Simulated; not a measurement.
# Geometry relaxation, with input and output: W$_{23}$S$_{48}$ (charge −1) (part 1 of 3)

The run: geometry relaxation of W$_{23}$S$_{48}$ (defect cell, 71 atoms in the cell, total charge −1). Method and program: DFT PBE, scalar-relativistic, plane waves, PAW, spin-polarised.

The structure derives from a Materials Project entry. It belongs to a series of runs on one base structure; here: W vacancy (site a), charge -1, atoms relaxed at the host's cell, started again with a moment of 3 μB.

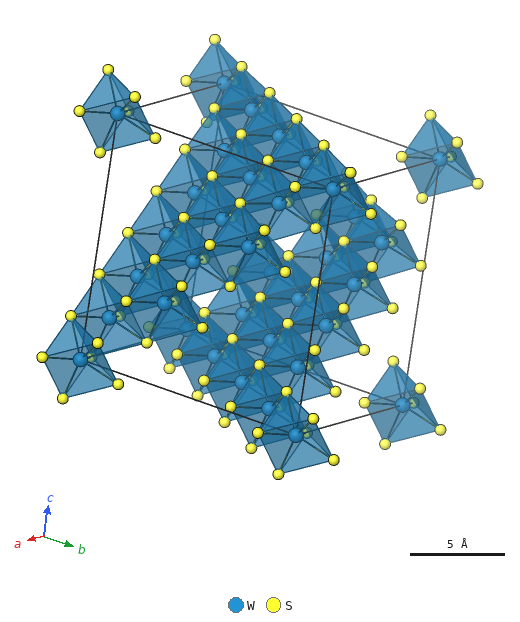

Figure 1. The structure as given in the input (polyhedral view of the cell of the calculation, seen slightly off an axis; polyhedra are completed across the faces of the cell).

Key numbers

- outcome: converged
- electrons treated: 611
- free energy: −282195.4682 eV
- Fermi energy: 8.214 eV
- gap on the k-point mesh: 0.23 eV
- net moment of the cell: 1.00 μB
- integrated absolute moment: 1.25 μB
- final volume: 1578.66 Å³
- largest force (length of the vector) at the end: 0.020 eV/Å
- hardware: 4 threads of Arm Neoverse V1, 24 GiB of memory available, shared host
- wall time: 1.7 min (CPU time 6.7 min)
- peak memory: 3.4 GiB

The k-point mesh is coarse (a preliminary or cheap run), so energies and forces are approximate. Spin–orbit coupling is left out, which matters for W.

The input
```yaml
crystal:
  lattice:
    - [6.375494846, 7.3617873312, -7.4744429926]
    - [6.375494846, -7.3617873312, 7.4744429926]
    - [-6.375494846, -9.2022341639, -7.4744429926]
  atoms:
    - { symbol: W, position: [1.0026367321, 0.6669768621, 0.6622754866] }
    - { symbol: W, position: [0.3738268475, 0.2136664003, 0.8378178267] }
    - { symbol: W, position: [0.2452986245, 0.9096387544, 0.6622754866] }
    - { symbol: W, position: [0.6239809347, 0.4589525595, 0.8329334941] }
    - { symbol: W, position: [0.1239548383, 0.6223756678, 0.496330506] }
    - { symbol: W, position: [0.4980499787, 0.1671606614, 0.6669474479] }
    - { symbol: W, position: [0.9988729978, 0.3323389023, 0.3313971787] }
    - { symbol: W, position: [0.8741514265, 0.7139909792, 0.8378178267] }
    - { symbol: W, position: [0.3750936182, 0.8747859536, 0.4976158187] }
    - { symbol: W, position: [0.7497867865, 0.4188974692, 0.6669474479] }
    - { symbol: W, position: [0.2490582764, 0.5825241809, 0.3313971787] }
    - { symbol: W, position: [0.623919292, 0.1260863529, 0.5000056449] }
    - { symbol: W, position: [0.1239756568, 0.2910876758, 0.1650633326] }
    - { symbol: W, position: [0.9974766069, -0.0014403704, 0.9990667747] }
    - { symbol: W, position: [0.4995600827, 0.8342213902, 0.3325908362] }
    - { symbol: W, position: [0.8728298651, 0.3725222006, 0.4976158187] }
    - { symbol: W, position: [0.3748915295, 0.5437805271, 0.1668740439] }
    - { symbol: W, position: [0.7483694459, 0.0830307535, 0.3325908362] }
    - { symbol: W, position: [0.250507145, 0.2515901678, 0.9990667747] }
    - { symbol: W, position: [0.6240160498, 0.792679833, 0.1666958828] }
    - { symbol: W, position: [0.5004370728, 0.5028876245, 1.0004182682] }
    - { symbol: W, position: [0.8730935168, 0.0419825144, 0.1668740439] }
    - { symbol: W, position: [0.7475306437, 0.7499811954, 1.0004182682] }
    - { symbol: S, position: [0.5188335794, 0.0265636887, 0.295397268] }
    - { symbol: S, position: [0.3941923562, 0.7351782853, 0.1282914627] }
    - { symbol: S, position: [0.7684401162, 0.2741909914, 0.2933819372] }
    - { symbol: S, position: [0.6431131775, 0.9840991065, 0.1282914627] }
    - { symbol: S, position: [0.0186056099, 0.5237699088, 0.2923755187] }
    - { symbol: S, position: [0.5183032566, 0.6938371451, 0.9621404017] }
    - { symbol: S, position: [0.8938001806, 0.2332970793, 0.1270977626] }
    - { symbol: S, position: [0.3955623277, 0.4041996694, 0.7958983226] }
    - { symbol: S, position: [0.2691909458, 0.774941821, 0.2933819372] }
    - { symbol: S, position: [0.7679354458, 0.9423813665, 0.9629279377] }
    - { symbol: S, position: [0.1438006833, 0.483297582, 0.1270977626] }
    - { symbol: S, position: [0.6416986532, 0.6503359949, 0.7958983226] }
    - { symbol: S, position: [0.0194205919, 0.1910890613, 0.9605096532] }
    - { symbol: S, position: [0.5188984016, 0.3596649777, 0.6285633793] }
    - { symbol: S, position: [0.393748213, 0.0680117045, 0.4622853752] }
    - { symbol: S, position: [0.8902013492, 0.8984535913, 0.7968724459], spin: 0.5 }
    - { symbol: S, position: [0.2705465712, 0.4449924919, 0.9629279377] }
    - { symbol: S, position: [0.7748845003, 0.6143435446, 0.6311786244] }
    - { symbol: S, position: [0.1484188545, 0.1566710967, 0.7968724459], spin: 0.5 }
    - { symbol: S, position: [0.6442736708, 0.3185371622, 0.4622853752] }
    - { symbol: S, position: [0.0185639531, 0.8514157502, 0.6199797034], spin: 0.5 }
    - { symbol: S, position: [0.8935073165, 0.5630829353, 0.4580221959] }
    - { symbol: S, position: [0.2668350798, 0.1062941241, 0.6311786244] }
    - { symbol: S, position: [0.1449392606, 0.8145148794, 0.4580221959] }
    - { symbol: S, position: [0.7290966, 0.0032533565, 0.4823499566] }
    - { symbol: S, position: [0.6048874056, 0.71178222, 0.315645754] }
    - { symbol: S, position: [0.978801585, 0.2508489902, 0.4803840104] }
    - { symbol: S, position: [0.853863534, 0.9607583483, 0.315645754] }
    - { symbol: S, position: [0.2293575702, 0.5003664361, 0.4797240063] }
    - { symbol: S, position: [0.729681573, 0.6703255288, 0.1500071018] }
    - { symbol: S, position: [0.1042199623, 0.2099569917, 0.3141503284] }
    - { symbol: S, position: [0.6062734817, 0.3807846858, 0.9832091818] }
    - { symbol: S, position: [0.4795350202, 0.7515824254, 0.4803840104] }
    - { symbol: S, position: [0.9774938649, 0.9190996978, 0.1491491162] }
    - { symbol: S, position: [0.3541933367, 0.4599303661, 0.3141503284] }
    - { symbol: S, position: [0.852424496, 0.6269357001, 0.9832091818] }
    - { symbol: S, position: [0.2285923991, 0.1678361317, 0.1464285308] }
    - { symbol: S, position: [0.7290290632, 0.3362632228, 0.815292286] }
    - { symbol: S, position: [0.6036468948, 0.0447357285, 0.6488346674] }
    - { symbol: S, position: [0.0994567331, 0.8750423828, 0.9829840957], spin: 0.5 }
    - { symbol: S, position: [0.4800494184, 0.4216552513, 0.1491491162] }
    - { symbol: S, position: [0.9810338451, 0.5913437368, 0.8144641427] }
    - { symbol: S, position: [0.3579417129, 0.1335273626, 0.9829840957], spin: 0.5 }
    - { symbol: S, position: [0.8540989388, 0.2951877725, 0.6488346674] }
    - { symbol: S, position: [0.2295024752, 0.8278388288, 0.807341304], spin: 0.5 }
    - { symbol: S, position: [0.1030312928, 0.539782439, 0.6442349375] }
    - { symbol: S, position: [0.473120406, 0.0834302977, 0.8144641427] }
    - { symbol: S, position: [0.3544524986, 0.7912036448, 0.6442349375] }
  host:
    lattice:
      - [1.5938737115, 0.9202234164, 7.4744429926]
      - [-1.5938737115, 0.9202234164, 7.4744429926]
      - [0.0, -1.8404468328, 7.4744429926]
    atoms:
      - { symbol: W, position: [0.0006774473, 0.0006774473, 0.0006774473] }
      - { symbol: S, position: [0.4040743331, 0.4040743331, 0.4040743331] }
      - { symbol: S, position: [0.2639482196, 0.2639482196, 0.2639482196] }
total_charge: -1
basis:
  ecutwfc: 420
  xc_grid: 2
kpoints:
  mp_grid: { grid: [1, 1, 1], shift: [0.0, 0.0, 0.0] }
hamiltonian:
  xc: pbe
scf:
  occupations: { method: gaussian, width: 0.01 }
output:
  forces: true
  stress: false
  eigenvalues: true
  populations: true
  charged_corrections:
    defect_position: [0.12398383, 0.95844624, 0.83243007]
    epsilon: [[11.5894, 0.0, 0.0], [0.0, 11.5894, 0.0], [0.0, 0.0, 3.2073]]
magnetization:
  spin_polarized: true
relax:
  adjacent_minimum: "off"
  f_tol: 0.025
  max_steps: 45
```

Command:
```bash
dft run input.yaml --threads 4 --pin off --max-ram 10240MiB --backend cpu --events-out ev --progress --plain --runs-dir out
```

Output
```
Engine: dft, aarch64-unknown-linux-gnu
Pseudopotentials: kind: paw
Pseudopotential: W, paw, valence charge 14, recommended cutoff 420 eV (normal), W.paw
Pseudopotential: S, paw, valence charge 6, recommended cutoff 420 eV (normal), S.paw
Functional definition: PBE
  parameter kappa = 0.804
  parameter beta = 0.06672455060314922
  exchange = pbe_x(kappa = kappa, mu = beta*pi^2/3)
  correlation = pbe_c(beta = beta)
Crystal: 71 atoms, lattice volume = 1578.660 Å³
Basis set: ecut = 420 eV, 30895 PW (Γ), exchange–correlation on 180×180×180 points (8 copies of the dense FFT grid, shifted against one another)
Bands: 378, of which v1, the nominal top of the filled ones, is band 306 counted from 1 (305 counted from 0)
Symmetry: 2 space group operations
Space group: Cm (ITA 8), of the structure as read, at distance tolerance 1.2e-4 Å
Magnetic group: BNS 8.32 (UNI 39), of the structure as read, at distance tolerance 1.2e-4 Å
k-points: 1
Non-local potential: W, projectors of the file, l = 0: 3, l = 1: 2, l = 2: 2, l = 3: 1
Non-local potential: S, projectors of the file, l = 0: 2, l = 1: 2, l = 2: 2
PAW form: soft (Blöchl's): semilocal exchange-correlation on the pseudo side does not see the compensation charge
PAW one-centre angular grid: W, 590 points (default); XC on 64 Gauss nodes
PAW one-centre angular grid: S, 110 points (default); XC on 64 Gauss nodes
Initial density: superposition of atomic densities (chi_scale 0.1, normalization cell)
Starting moments: Σ|m| = 3 μB on 6 of 71 sites
Initial wavefunctions: pseudopotential atomic-orbital guess
Functional: x = pbe(κ = 0.804, μ = 0.2195149727645171), c = pbe(β = 0.06672455060314922)
SCF iter   1: F=—  HF=-282200.244000 eV  |F-HF|=—  |Δ(HF+E_count)|=         —  Δρ=2.26e-2 (↑2.18e-2 ↓2.26e-2)  dr2=3.47e1  dr2_m=1.24e-1  M=1.000 μB ∫|m|=1.502 μB  β_m=0.30  ethr=3.10e-3  ⟨swp⟩=7.5  Hψ=3132  notcnv=0  defer=56
Mixer restart at iter 1: flushing history
preconditioner: auto → none  [metal: Δε(μ)=0.006 eV  Ē_g=8.609 eV  σ=0.010 eV  W_gap=0.33  n_scr=332 (ndim 8)  ℏωp=19.3 eV  f_vac=0.166  D(μ)=102.94/eV (n_scr^D=1070)  sad-step TF]
SCF iter   2: F=—  HF=-282196.845232 eV  |F-HF|=—  |Δ(HF+E_count)|=    3.40e0  Δρ=1.55e-2 (↑1.47e-2 ↓1.55e-2)  dr2=1.52e1  dr2_m=9.17e-2  M=1.000 μB ∫|m|=1.382 μB  β_m=0.55  ethr=3.10e-3  ⟨swp⟩=2.0  Hψ=882  notcnv=0  defer=132
preconditioner: auto → Resta (q_TF=auto, 2.329 Å⁻¹)  ε∞=6.3  [insulator: Δε(μ)=0.022 eV  Ē_g=8.425 eV  σ=0.010 eV  W_gap=0.89  n_scr=332 (ndim 8)  ℏωp=19.3 eV  f_vac=0.167  D(μ)=32.21/eV (n_scr^D=178)  ε∞_Penn≈6.3]
spin=Collinear: Resta preconditioning applied to the charge; magnetization (m = ρ↑ − ρ↓) channel mixes plain (no charge-response kernel on spin).
SCF iter   3: F=—  HF=-282195.597617 eV  |F-HF|=—  |Δ(HF+E_count)|=    1.25e0  Δρ=4.49e-3 (↑4.18e-3 ↓4.49e-3)  dr2=1.66e0  dr2_m=1.33e-2  M=1.000 μB ∫|m|=1.241 μB  β_m=0.69  ethr=2.49e-3  ⟨swp⟩=2.5  Hψ=1116  notcnv=0  defer=132
SCF iter   4: F=—  HF=-282195.458728 eV  |F-HF|=—  |Δ(HF+E_count)|=   1.39e-1  Δρ=1.72e-3 (↑1.52e-3 ↓1.72e-3)  dr2=4.60e-1  dr2_m=1.94e-3  M=1.000 μB ∫|m|=1.213 μB  β_m=0.70  ethr=2.72e-4  ⟨swp⟩=3.5  Hψ=1132  notcnv=0  defer=128
SCF iter   5: F=—  HF=-282195.439644 eV  |F-HF|=—  |Δ(HF+E_count)|=   1.91e-2  Δρ=1.05e-3 (↑1.05e-3 ↓8.52e-4)  dr2=1.93e-1  dr2_m=4.60e-4  M=1.000 μB ∫|m|=1.221 μB  β_m=0.70  ethr=7.53e-5  ⟨swp⟩=3.0  Hψ=1325  notcnv=0  defer=128
SCF iter   6: F=—  HF=-282195.458327 eV  |F-HF|=—  |Δ(HF+E_count)|=         —  Δρ=4.83e-4 (↑4.83e-4 ↓3.80e-4)  dr2=3.94e-2  dr2_m=1.07e-4  M=1.000 μB ∫|m|=1.239 μB  β_m=0.70  ethr=3.16e-5  ⟨swp⟩=2.0  Hψ=942  notcnv=0  defer=128
SCF iter   7: F=—  HF=-282195.465333 eV  |F-HF|=—  |Δ(HF+E_count)|=   7.01e-3  Δρ=2.81e-4 (↑2.81e-4 ↓2.62e-4)  dr2=1.68e-2  dr2_m=2.19e-5  M=1.000 μB ∫|m|=1.242 μB  β_m=0.67  ethr=6.44e-6  ⟨swp⟩=3.0  Hψ=1091  notcnv=0  defer=128
SCF iter   8: F=—  HF=-282195.466104 eV  |F-HF|=—  |Δ(HF+E_count)|=   7.71e-4  Δρ=1.61e-4 (↑1.61e-4 ↓1.38e-4)  dr2=4.77e-3  dr2_m=9.65e-6  M=1.000 μB ∫|m|=1.248 μB  β_m=0.77  ethr=2.75e-6  ⟨swp⟩=2.0  Hψ=1034  notcnv=0  defer=128
SCF iter   9: F=—  HF=-282195.467846 eV  |F-HF|=—  |Δ(HF+E_count)|=   1.74e-3  Δρ=7.69e-5 (↑7.51e-5 ↓7.69e-5)  dr2=1.32e-3  dr2_m=2.17e-7  M=1.000 μB ∫|m|=1.249 μB  β_m=0.74  ethr=7.80e-7  ⟨swp⟩=2.0  Hψ=1102  notcnv=0  defer=128
SCF iter  10: F=—  HF=-282195.468137 eV  |F-HF|=—  |Δ(HF+E_count)|=   2.91e-4  Δρ=3.30e-5 (↑3.30e-5 ↓3.18e-5)  dr2=2.02e-4  dr2_m=1.93e-7  M=1.000 μB ∫|m|=1.250 μB  β_m=0.78  ethr=2.17e-7  ⟨swp⟩=2.0  Hψ=1100  notcnv=0  defer=128
SCF iter  11: F=—  HF=-282195.468217 eV  |F-HF|=—  |Δ(HF+E_count)|=   8.01e-5  Δρ=1.55e-5 (↑1.46e-5 ↓1.55e-5)  dr2=3.88e-5  dr2_m=3.53e-8  M=1.000 μB ∫|m|=1.250 μB  β_m=0.78  ethr=3.31e-8  ⟨swp⟩=2.0  Hψ=1100  notcnv=0  defer=128
SCF iter  12: F=-282195.468229 eV  HF=-282195.468238 eV  |F-HF|=8.90e-6  |Δ(HF+E_count)|=   2.09e-5  Δρ=9.68e-6 (↑9.19e-6 ↓9.68e-6)  dr2=1.48e-5  dr2_m=1.55e-8  M=1.000 μB ∫|m|=1.250 μB  ethr=2.56e-9  ⟨swp⟩=11.0  Hψ=3738  notcnv=0
SCF 1 converged in 12 iterations: F = -282195.468229 eV  dr2 = 1.48e-5
  greatest PAW one-centre occupation: 1.000 electrons in one spin orbital (limit 2), on the W atom at site 18 (counted from 0), in its partial waves of l = 0
relax step   1: F+E_penalty+E_count = -282195.46822921 eV  Δ(F+E_penalty+E_count) = +0.000e0 eV  max|allowed force component| = 1.949e-2 eV/Å  Δτ_max = 0.0000 Å  (12 SCF iters, dr2 threshold 1.56e-5 eV, accepted)
Initial density: handed on by an earlier stage of this run
Starting moments: Σ|m| = 3 μB on 6 of 71 sites; this step starts from the density that it was given
Initial wavefunctions: those handed on with the density
iter 1 solved again at ethr=2.17e-9 eV; its pass at ethr=3.10e-3 eV (dr2=1.32e-5 eV) is discarded
SCF iter   1: F=—  HF=-282195.468236 eV  |F-HF|=—  |Δ(HF+E_count)|=         —  Δρ=8.89e-6 (↑8.61e-6 ↓8.89e-6)  dr2=1.33e-5  dr2_m=1.19e-8  M=1.000 μB ∫|m|=1.249 μB  β_m=0.65  ethr=2.17e-9  ⟨swp⟩=1.0  Hψ=1756  notcnv=0
preconditioner: auto → Resta (q_TF=auto, 2.329 Å⁻¹)  ε∞=6.5  [insulator: Δε(μ)=0.234 eV  Ē_g=8.221 eV  σ=0.010 eV  W_gap=1.00  n_scr=332 (ndim 8)  ℏωp=19.3 eV  f_vac=0.186  D(μ)=0.00/eV (n_scr^D=0)  ε∞_Penn≈6.5]
spin=Collinear: Resta preconditioning applied to the charge; magnetization (m = ρ↑ − ρ↓) channel mixes plain (no charge-response kernel on spin).
SCF iter   2: F=—  HF=-282195.468239 eV  |F-HF|=—  |Δ(HF+E_count)|=   2.78e-6  Δρ=6.60e-6 (↑6.60e-6 ↓6.60e-6)  dr2=8.44e-6  dr2_m=5.11e-9  M=1.000 μB ∫|m|=1.249 μB  β_m=0.37  ethr=2.17e-9  ⟨swp⟩=2.0  Hψ=1250  notcnv=0
SCF iter   3: F=—  HF=-282195.468238 eV  |F-HF|=—  |Δ(HF+E_count)|=   8.60e-7  Δρ=2.91e-6 (↑2.69e-6 ↓2.91e-6)  dr2=8.81e-7  dr2_m=4.46e-9  M=1.000 μB ∫|m|=1.249 μB  β_m=0.68  ethr=1.38e-9  ⟨swp⟩=2.0  Hψ=960  notcnv=0
SCF iter   4: F=—  HF=-282195.468240 eV  |F-HF|=—  |Δ(HF+E_count)|=   1.50e-6  Δρ=1.62e-6 (↑1.62e-6 ↓1.54e-6)  dr2=4.63e-7  dr2_m=2.71e-10  M=1.000 μB ∫|m|=1.249 μB  β_m=0.58  ethr=1.44e-10  ⟨swp⟩=2.0  Hψ=1183  notcnv=0
SCF iter   5: F=-282195.468240 eV  HF=-282195.468240 eV  |F-HF|=5.80e-8  |Δ(HF+E_count)|=   6.41e-8  Δρ=7.58e-7 (↑7.36e-7 ↓7.58e-7)  dr2=9.24e-8  dr2_m=4.44e-11  M=1.000 μB ∫|m|=1.249 μB  ethr=1.64e-11  ⟨swp⟩=4.0  Hψ=3111  notcnv=0
SCF 2 converged in 5 iterations: F = -282195.468240 eV  dr2 = 9.24e-8
relax step   2: F+E_penalty+E_count = -282195.46823979 eV  Δ(F+E_penalty+E_count) = -1.057e-5 eV  max|allowed force component| = 1.944e-2 eV/Å  Δτ_max = 0.0000 Å  (5 SCF iters, accepted)
```

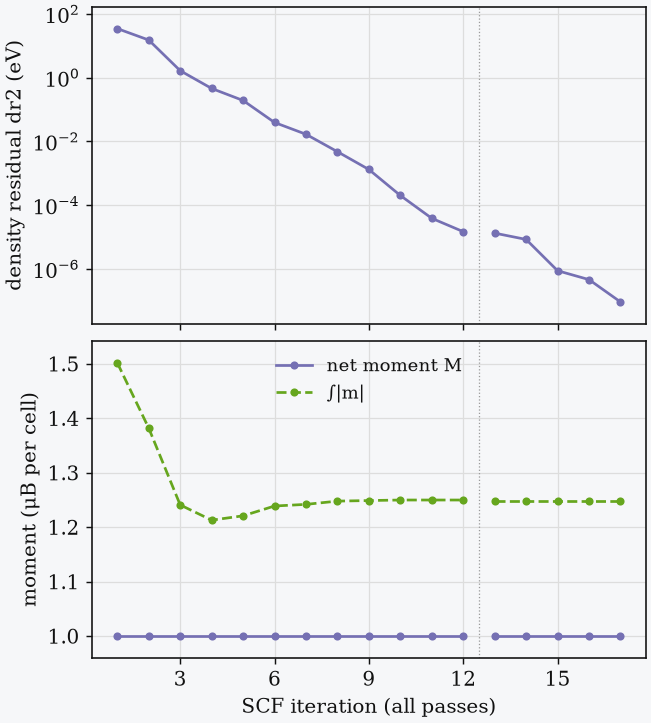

Figure 2. Convergence of the self-consistent field: density residual dr2 and magnetic moment against the SCF iteration. The dotted lines part the SCF passes of the relaxation: geometry steps, rejected trials and re-solves on a re-selected basis. The passes take 12 and 5 iterations. The net moment stays at 1.0 μB per cell.

```
SCF converged after 5 iterations
Magnetization: 1.0000 μB (306.0000 up, 305.0000 down)
Absolute magnetization: 1.2525 μB (∫|ρ↑−ρ↓|, with the PAW one-centre terms)
Spin contamination: 0.0053 ħ² per cell (⟨S²⟩ above its minimum at these occupations)
```
